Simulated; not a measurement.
**Geometry relaxation, with input and output: HCl**

HCl, computed with RKS PBE0-D4/def2-TZVP.

Figures and captions count atoms from 1; the log counts them from 0 in places.

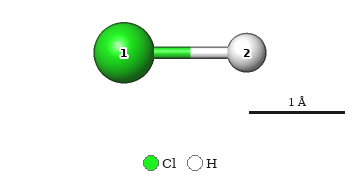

Figure 1. The structure as given in the input (ball-and-stick view, seen on its broad side; atoms are numbered from 1 in the order of the input).

Key numbers

- outcome: converged
- total energy: −12535.3211 eV
- mean-field energy: −12535.3165 eV
- dispersion energy: −0.0046 eV
- SCF solution under orbital rotations: stable
- largest force (length of the vector) at the end: 0.003 eV/Å
- dipole moment: 1.26 D
- hardware: 4 threads of Arm Neoverse V1, 23 GiB of memory available, shared host
- wall time: 0.55 s (CPU time 1.4 s)
- peak memory: 0.64 GiB

Input file
```yaml
crystal:
  periodic: [false, false, false]
  atoms:
    - {symbol: Cl, position_ang: [0.877803, 1.233524, -2.937775]}
    - {symbol: H, position_ang: [0.535093, 0.751446, -1.791117]}
basis:
  gaussian: {orbitals: def2-TZVP}
hamiltonian: {xc: pbe0, dispersion: d4}
relax: {f_tol: 0.005, max_steps: 200}
```

Run as:
```bash
dft run in.yaml --threads 4 --pin off --events-out ev --progress --plain --max-ram 9574MiB
```

What the program printed
```
Functional definition: PBE0
  name "PBE0"
  cite "Adamo & Barone, J. Chem. Phys. 110, 6158 (1999) doi:10.1063/1.478522"
  cite "Perdew, Burke & Ernzerhof, Phys. Rev. Lett. 77, 3865 (1996) doi:10.1103/PhysRevLett.77.3865"
  parent pbe
  parameter a = 0.25
  parameter kappa = 0.804
  parameter beta = 0.06672455060314922
  exchange = (1 - a)*pbe_x(kappa = kappa, mu = beta*pi^2/3) + a*exact_x
  correlation = pbe_c(beta = beta)
312 factors; their error is unknown
mean field evaluation 1: about -12535.0568 eV, gradient 9.4e0 eV
mean field evaluation 2: about -12535.1357 eV, gradient 8.8e0 eV
mean field evaluation 4: about -12535.2758 eV, gradient 2.2e-1 eV
mean field evaluation 8: about -12535.3144 eV, gradient 5.9e-4 eV
mean field -12535.31440564 eV, -460.6643076660 hartree, gradient 4.2e-5 eV, S^2 0.000000; 0 other end points of the search recorded, 0 dependent functions left out
the calculation of the forces begins
reference -12535.31442104 eV, -460.6643082321 hartree; 9, 9 occupied and 34, 34 virtual orbitals, 312 factors
relax step   1: F+E_penalty+E_count = -12535.31899246 eV  Δ(F+E_penalty+E_count) = +0.000e0 eV  max|allowed force component| = 3.167e-1 eV/Å  Δτ_max = 0.0000 Å  (21 SCF iters, accepted)
these checks for a lower state are left out or cut short: starts, cluster_reference, orbital_swaps, neighbouring_geometries, increment
312 factors; their error is unknown
mean field evaluation 16: about -12535.3161 eV, gradient 9.5e-6 eV
mean field -12535.31612207 eV, -460.6643707435 hartree, gradient 9.8e-6 eV, S^2 0.000000; 0 other end points of the search recorded, 0 dependent functions left out
the calculation of the forces begins
reference -12535.31613743 eV, -460.6643713082 hartree; 9, 9 occupied and 34, 34 virtual orbitals, 312 factors
relax step   2: F+E_penalty+E_count = -12535.32070357 eV  Δ(F+E_penalty+E_count) = -1.711e-3 eV  max|allowed force component| = 1.294e-1 eV/Å  Δτ_max = 0.0034 Å  (25 SCF iters, accepted)
these checks for a lower state are left out or cut short: starts, cluster_reference, orbital_swaps, neighbouring_geometries, increment
312 factors; their error is unknown
mean field -12535.31645836 eV, -460.6643831020 hartree, gradient 1.0e-5 eV, S^2 0.000000; 0 other end points of the search recorded, 0 dependent functions left out
the calculation of the forces begins
reference -12535.31647370 eV, -460.6643836659 hartree; 9, 9 occupied and 34, 34 virtual orbitals, 312 factors
relax step   3: F+E_penalty+E_count = -12535.32103620 eV  Δ(F+E_penalty+E_count) = -3.326e-4 eV  max|allowed force component| = 2.430e-3 eV/Å  Δτ_max = 0.0023 Å  (25 SCF iters, accepted)
312 factors; their error is unknown
mean field evaluation 32: about -12535.1427 eV, gradient 8.7e0 eV
```

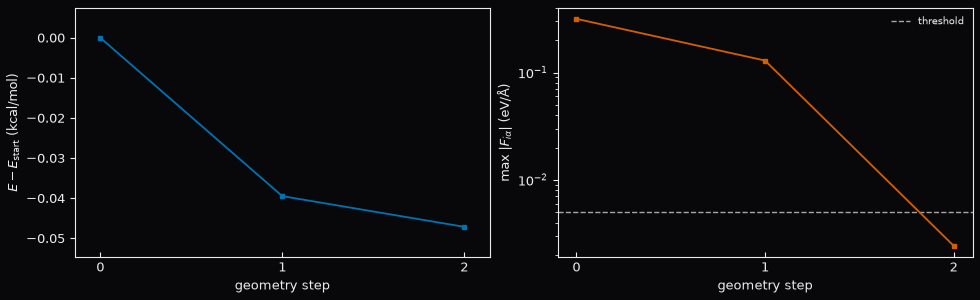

Figure 2. Progress of the relaxation, step by step (the first geometry is step 0 here and step 1 in the log). The largest moves after the best rigid fit, 0.006 Å, are those of Cl1 and H2. Largest moves by element: H 0.006 Å, Cl 0.006 Å. Among the contacts that change: Cl1–H2 1.290 → 1.279 Å. The energy falls by 0.05 kcal/mol in 2 geometry steps. The largest force component goes from 0.32 to 0.0024 eV/Å. (Atoms are counted from 1 in the order of the input.)

```
mean field -12535.31645836 eV, -460.6643831020 hartree, gradient 1.0e-5 eV, S^2 0.000000; 1 other end points of the search recorded, 0 dependent functions left out
the calculation of the forces begins
reference -12535.31647370 eV, -460.6643836659 hartree; 9, 9 occupied and 34, 34 virtual orbitals, 312 factors
Total energy: -12535.32105154 eV, -460.6645518984 hartree
Atom 0 at     0.876284     1.231387    -2.932693 Å, force     0.000726     0.001022    -0.002430 eV/Å
Atom 1 at     0.536612     0.753583    -1.796199 Å, force    -0.000726    -0.001022     0.002430 eV/Å
Dipole moment:    -0.069751    -0.098117     0.233377 e Å
```

Trajectory as extended XYZ (Å, eV, eV/Å), 3 frames, from step=1 to step=3
```
2
Properties=species:S:1:pos:R:3:forces:R:3 step=1 energy=-12535.31899
Cl    0.8778    1.2335   -2.9378   -0.0947  -0.1331   0.3167
H     0.5351    0.7514   -1.7911    0.0947   0.1331  -0.3167
2
Properties=species:S:1:pos:R:3:forces:R:3 step=2 energy=-12535.32070
Cl    0.8769    1.2323   -2.9348   -0.0387  -0.0544   0.1294
H     0.5360    0.7527   -1.7941    0.0387   0.0544  -0.1294
2
Properties=species:S:1:pos:R:3:forces:R:3 step=3 energy=-12535.32104
Cl    0.8763    1.2314   -2.9327    0.0007   0.0010  -0.0024
H     0.5366    0.7536   -1.7962   -0.0007  -0.0010   0.0024
```

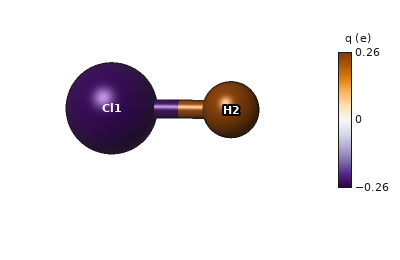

Figure 3. Mulliken charges, as the colour of each atom (ball-and-stick view, seen at a tilt; atoms are numbered from 1 in the order of the input; Mulliken charges depend strongly on the basis). By element: Cl −0.25 and H +0.25 e.
